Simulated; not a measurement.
# GeSe₂: electron bands

A single layer of GeSe₂ with a hexagonal cell, 3.0 Å from its lowest to its highest nuclei, with a = 3.624 Å in the plane. These bands were computed with PBE (a plane-wave cutoff of 420 eV and 9 × 9 × 1 k-points). Zero is the Fermi level.

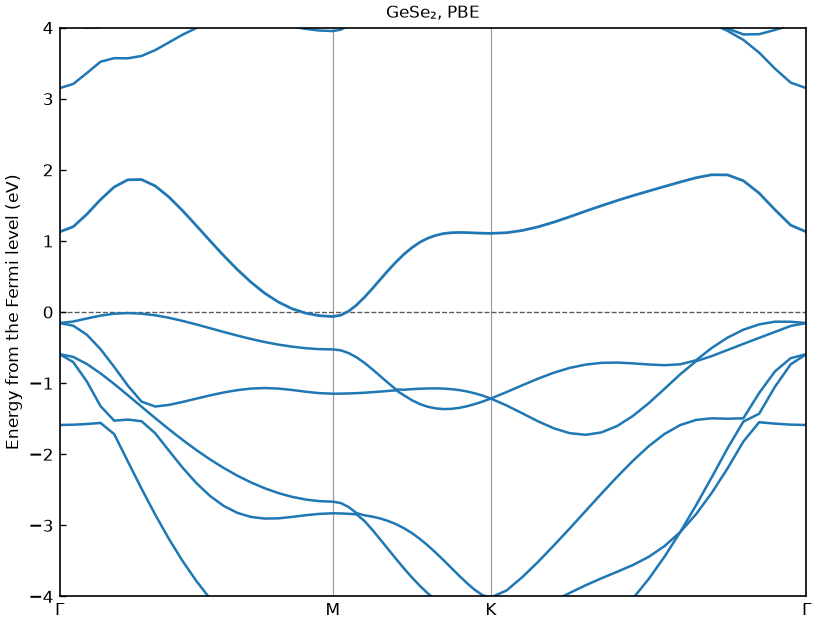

There is no gap: one band passes through the Fermi level on the path. It runs from −0.06 eV at M to 1.93 eV between Γ and K (about 30 % of the way from Γ). Spin–orbit coupling isn't included.

The run (SCF and bands, PBE, GeSe2, 3 atoms, k-mesh 9×9×1, cutoff 420 eV) took 4.5 s on 4 threads of Arm Neoverse V1, shared host.
